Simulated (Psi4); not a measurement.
# CH6Si (SMILES C[SiH3]): wB97X-V/def2-TZVP

Aim: the energy change on altering one bond length of CH6Si at wB97X-V/def2-TZVP, from 2 runs. 

The results are computed with Psi4 1.11.

3 further runs of the same task are left out: 3 set aside as unsound or not needed.

**Measured values to compare with.**

NIST CCCBDB quotes, for the gas: dipole moment 0.74 D.

How close the calculation comes is told below.

### Step 1. The system as given

CH6Si has 8 atoms, charge 0, and is taken as a singlet. SMILES: `C[SiH3]`. Geometry: relaxed at PBE0-D4/def2-TZVP.

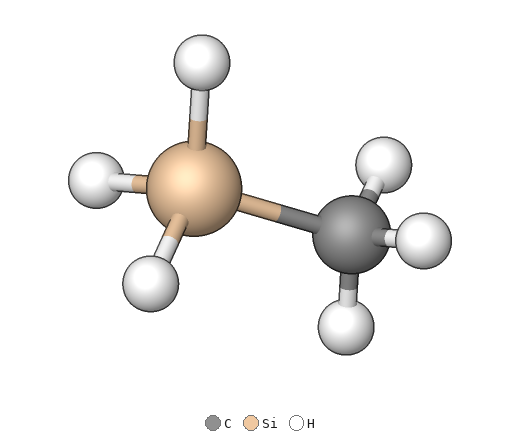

Viewed from a chosen angle; carbon grey, silicon light orange, hydrogen white.

### Step 2. A single-point energy at wB97X-V/def2-TZVP

input.in reads:

```
memory 2200 MB

molecule {
  0 1
  C     -0.181500     0.239740    -0.940300
  Si     0.162420    -0.214550     0.841500
  H     -1.240470     0.112510    -1.175580
  H      0.395470    -0.391420    -1.619800
  H      0.086600     1.280720    -1.133860
  H     -0.624960     0.646220     1.765390
  H      1.605560    -0.040010     1.159870
  H     -0.203110    -1.633210     1.102780
  units angstrom
  symmetry c1
  no_reorient
  no_com
}

set basis def2-TZVP
set reference rks
set puream true
set e_convergence 1e-09
set d_convergence 1e-08
set scf_type pk
set dft_radial_points 99
set dft_spherical_points 590

energy_value, wavefunction = energy('wb97x-v', return_wfn=True)
print_variables()
```

Run with:

```sh
$ psi4 -n 1 input.in input.out
```

input.out:

```text
Psi4 1.11 release

   => Loading Basis Set <=

    Name: DEF2-TZVP
    Role: ORBITAL
    Keyword: BASIS

         ---------------------------------------------------------
                                   SCF
                              RKS Reference
                        1 Threads,   2098 MiB Core
         ---------------------------------------------------------

  ==> Geometry <==

    Molecular point group: c1
    Full point group: C1

    Geometry (in Angstrom), charge = 0, multiplicity = 1:

       Center              X                  Y                   Z               Mass
    ------------   -----------------  -----------------  -----------------  -----------------
         C           -0.181500000000     0.239740000000    -0.940300000000    12.000000000000
         SI           0.162420000000    -0.214550000000     0.841500000000    27.976926534650
         H           -1.240470000000     0.112510000000    -1.175580000000     1.007825032230
         H            0.395470000000    -0.391420000000    -1.619800000000     1.007825032230
         H            0.086600000000     1.280720000000    -1.133860000000     1.007825032230
         H           -0.624960000000     0.646220000000     1.765390000000     1.007825032230
         H            1.605560000000    -0.040010000000     1.159870000000     1.007825032230
         H           -0.203110000000    -1.633210000000     1.102780000000     1.007825032230

  Running in c1 symmetry.

  Rotational constants: A =      1.87092  B =      0.33876  C =      0.33876 [cm^-1]
  Rotational constants: A =  56088.73715  B =  10155.89380  C =  10155.88834 [MHz]
  Nuclear repulsion =   62.848655984179004

  Charge       = 0
  Multiplicity = 1
  Electrons    = 26
  Nalpha       = 13
  Nbeta        = 13

  ==> Algorithm <==

  SCF Algorithm Type is PK.
  DIIS enabled.
  MOM disabled.
  Fractional occupation disabled.
  Guess Type is SAD.
  Energy threshold   = 1.00e-09
  Density threshold  = 1.00e-08
  Integral threshold = 1.00e-12

  ==> Primary Basis <==

  Basis Set: DEF2-TZVP
    Blend: DEF2-TZVP
    Number of shells: 48
    Number of basis functions: 104
    Number of Cartesian functions: 114
    Spherical Harmonics?: true
    Max angular momentum: 3

  ==> DFT Potential <==

   => LibXC <=

    Version 7.1.2

   => Composite Functional: WB97X-V <=

    wB97X-V Hyb-GGA Exchange-Correlation Functional

    Deriv               =              1
    GGA                 =           TRUE
    Meta                =          FALSE

    Exchange Hybrid     =           TRUE
    MP2 Hybrid          =          FALSE

   => Exchange-Correlation Functionals <=

    1.0000   wB97X-V range-separated functional

   => Exact (HF) Exchange <=

    0.8330            HF,LR [omega = 0.3000]
    0.1670               HF

   => LibXC Density Thresholds  <==

    XC_HYB_GGA_XC_WB97X_V:  1.00E-14

   => VV10 Non-Local Parameters <=

    VV10 B              =     6.0000E+00
    VV10 C              =     1.0000E-02

   => Molecular Quadrature <=

    Radial Scheme          =       TREUTLER
    Pruning Scheme         =           NONE
    Nuclear Scheme         =       TREUTLER

    Blocking Scheme        =         OCTREE
    BS radius alpha        =              1
    Pruning alpha          =              1
    Radial Points          =             99
    Spherical Points       =            590
    Total Points           =         445455
    Total Blocks           =           3230
    Max Points             =            256
    Max Functions          =            104
    Weights Tolerance      =       1.00E-15

  ==> Integral Setup <==

  Using in-core PK algorithm.
   Calculation information:
      Number of atoms:                   8
      Number of AO shells:              48
      Number of primitives:             83
      Number of atomic orbitals:       114
      Number of basis functions:       104

      Integral cutoff                 1.00e-12
      Number of threads:                 1

  Performing in-core PK
  Using 44725590 doubles for integral storage.
  We computed 670769 shell quartets total.
  Whereas there are 692076 unique shell quartets.

  Computing range-separated integrals for PK
  We computed 670769 wK shell quartets total.
  Whereas there are 692076 wK unique shell quartets.

  ==> DiskJK: Disk-Based J/K Matrices <==

    J tasked:                  Yes
    K tasked:                  Yes
    wK tasked:                 Yes
    Omega:               3.000E-01
    Memory [MiB]:              892
    Schwarz Cutoff:          1E-12

  Cached 50.0% of DFT collocation blocks in 0.575 [GiB].

  Minimum eigenvalue in the overlap matrix is 1.2592519034E-03.
  Reciprocal condition number of the overlap matrix is 1.8030986998E-04.
    Using symmetric orthogonalization.

  ==> Pre-Iterations <==

  SCF Guess: Superposition of Atomic Densities via on-the-fly atomic UHF (no occupation information).

   -------------------------
    Irrep   Nso     Nmo
   -------------------------
     A        104     104
   -------------------------
    Total     104     104
   -------------------------

  ==> Iterations <==

                        Total Energy        Delta E     RMS |[F,P]|

   @RKS iter SAD:  -330.56145866898311   -3.30561e+02   0.00000e+00
   @RKS iter   1:  -331.04209928042019   -4.80641e-01   5.13054e-03 ADIIS/DIIS
   @RKS iter   2:  -331.10781871966049   -6.57194e-02   3.46649e-03 ADIIS/DIIS
   @RKS iter   3:  -331.17054668386726   -6.27280e-02   3.02048e-04 ADIIS/DIIS
   @RKS iter   4:  -331.17124566734378   -6.98983e-04   1.00527e-04 ADIIS/DIIS
   @RKS iter   5:  -331.17132234717724   -7.66798e-05   1.48239e-05 DIIS
   @RKS iter   6:  -331.17132595813183   -3.61095e-06   2.79999e-06 DIIS
   @RKS iter   7:  -331.17132608895946   -1.30828e-07   5.42436e-07 DIIS
   @RKS iter   8:  -331.17132609448720   -5.52774e-09   1.10690e-07 DIIS
   @RKS iter   9:  -331.17132609461555   -1.28352e-10   2.17231e-08 DIIS
   @RKS iter  10:  -331.17132609462431   -8.75389e-12   3.56747e-09 DIIS
  Energy and wave function converged.

  ==> Post-Iterations <==

   Electrons on quadrature grid:
      Ntotal   =   26.0000001762 ; deviation = 1.762e-07

    Orbital Energies [Eh]
    ---------------------

    Doubly Occupied:

       1A    -66.119156     2A    -10.255750     3A     -5.372345
       4A     -3.721988     5A     -3.721988     6A     -3.721366
       7A     -0.834115     8A     -0.640085     9A     -0.522361
      10A     -0.522359    11A     -0.434899    12A     -0.434899
      13A     -0.428523

    Virtual:

      14A      0.093672    15A      0.133664    16A      0.133666
      17A      0.148033    18A      0.173292    19A      0.181868
      20A      0.181871    21A      0.260554    22A      0.260555
      23A      0.282420    24A      0.282421    25A      0.288814
      26A      0.327716    27A      0.379031    28A      0.379035
      29A      0.412370    30A      0.412374    31A      0.435424
      32A      0.491915    33A      0.529122    34A      0.556577
      35A      0.556578    36A      0.653879    37A      0.679644
      38A      0.679647    39A      0.716669    40A      0.847777
      41A      0.847782    42A      0.989370    43A      1.005658
      44A      1.029743    45A      1.029751    46A      1.121261
      47A      1.121267    48A      1.140162    49A      1.140166
      50A      1.203876    51A      1.203880    52A      1.228735
      53A      1.261877    54A      1.390151    55A      1.439983
      56A      1.439985    57A      1.492805    58A      1.492816
      59A      1.590043    60A      1.639866    61A      1.683804
      62A      1.683807    63A      1.698047    64A      1.975521
      65A      1.980546    66A      1.980548    67A      2.011243
      68A      2.011245    69A      2.031286    70A      2.106282
      71A      2.106294    72A      2.129030    73A      2.142428
      74A      2.367993    75A      2.447895    76A      2.447901
      77A      2.493308    78A      2.493314    79A      2.541100
      80A      2.587244    81A      2.587257    82A      2.685997
      83A      2.686001    84A      2.753897    85A      2.946283
      86A      2.946290    87A      2.977948    88A      3.220336
      89A      3.220344    90A      3.391747    91A      3.435392
      92A      3.437299    93A      3.437306    94A      3.658953
      95A      3.675728    96A      3.675731    97A      4.340652
      98A      4.340668    99A      4.480773   100A      6.293675
     101A      6.293675   102A      6.556707   103A     11.179808
     104A     22.257833

    Final Occupation by Irrep:
              A
    DOCC [    13 ]
    NA   [    13 ]
    NB   [    13 ]

  @RKS Final Energy:  -331.17132609462431

   => Energetics <=

    Nuclear Repulsion Energy =             62.8486559841790040
    One-Electron Energy =                -580.7416311408539968
    Two-Electron Energy =                 207.2299177407437583
    DFT Exchange-Correlation Energy =     -20.6144750967617014
    Empirical Dispersion Energy =           0.0000000000000000
    VV10 Nonlocal Energy =                  0.1062064180686011
    Total Energy =                       -331.1713260946243054

Computation Completed

Properties will be evaluated at   0.000000,   0.000000,   0.000000 [a0]

Properties computed using the SCF density matrix

 Multipole Moments:

 ------------------------------------------------------------------------------------
     Multipole            Electronic (a.u.)      Nuclear  (a.u.)        Total (a.u.)
 ------------------------------------------------------------------------------------

 L = 1.  Multiply by 2.5417464519 to convert [e a0] to [Debye]
 Dipole X            :         -2.3330898            2.2751736           -0.0579162
 Dipole Y            :          3.0820098           -3.0055149            0.0764949
 Dipole Z            :        -12.0881419           11.7881116           -0.3000303
 Magnitude           :                                                    0.3149983

 ------------------------------------------------------------------------------------

	total time  =        208 seconds =       3.47 minutes

  Variable Map:
  ----------------------------------------------------------------------------
  "CURRENT ENERGY"              =>    -331.171326094624
  "CURRENT REFERENCE ENERGY"    =>    -331.171326094624
  "DD SOLVATION ENERGY"         =>       0.000000000000
  "DFT FUNCTIONAL TOTAL ENERGY" =>    -331.171326094624
  "DFT TOTAL ENERGY"            =>    -331.171326094624
  "DFT VV10 ENERGY"             =>       0.106206418069
  "DFT XC ENERGY"               =>     -20.614475096762
  "GRID ELECTRONS ALPHA"        =>      13.000000088097
  "GRID ELECTRONS BETA"         =>      13.000000088097
  "GRID ELECTRONS TOTAL"        =>      26.000000176194
  "NUCLEAR REPULSION ENERGY"    =>      62.848655984179
  "ONE-ELECTRON ENERGY"         =>    -580.741631140854
  "PCM POLARIZATION ENERGY"     =>       0.000000000000
  "PE ENERGY"                   =>       0.000000000000
  "SCF ITERATION ENERGY"        =>    -331.171326094624
  "SCF ITERATIONS"              =>      10.000000000000
  "SCF TOTAL ENERGY"            =>    -331.171326094624
  "TWO-ELECTRON ENERGY"         =>     207.229917740744
  "XC GRID RADIAL POINTS"       =>      99.000000000000
  "XC GRID SPHERICAL POINTS"    =>     590.000000000000
  "XC GRID TOTAL POINTS"        =>  445455.000000000000

  Array Variable Map:
  ----------------------------------------------------------------------------
  "CURRENT DIPOLE"              =>      -0.057916195779 ... -0.300030301058 1 by 3
  "SCF DIPOLE"                  =>      -0.057916195779 ... -0.300030301058 1 by 3
  "SCF TOTAL ENERGIES"          =>    -330.561458668983 ... -331.171326094624 1 by 11

    Psi4 run time: 0:03:27.39
```

Run time: 3.5 min. Hardware: 1 thread of AMD EPYC 7R43 (Zen 3), shared host; peak memory 1.2 GiB.

(Continued in part 2 of 2.)
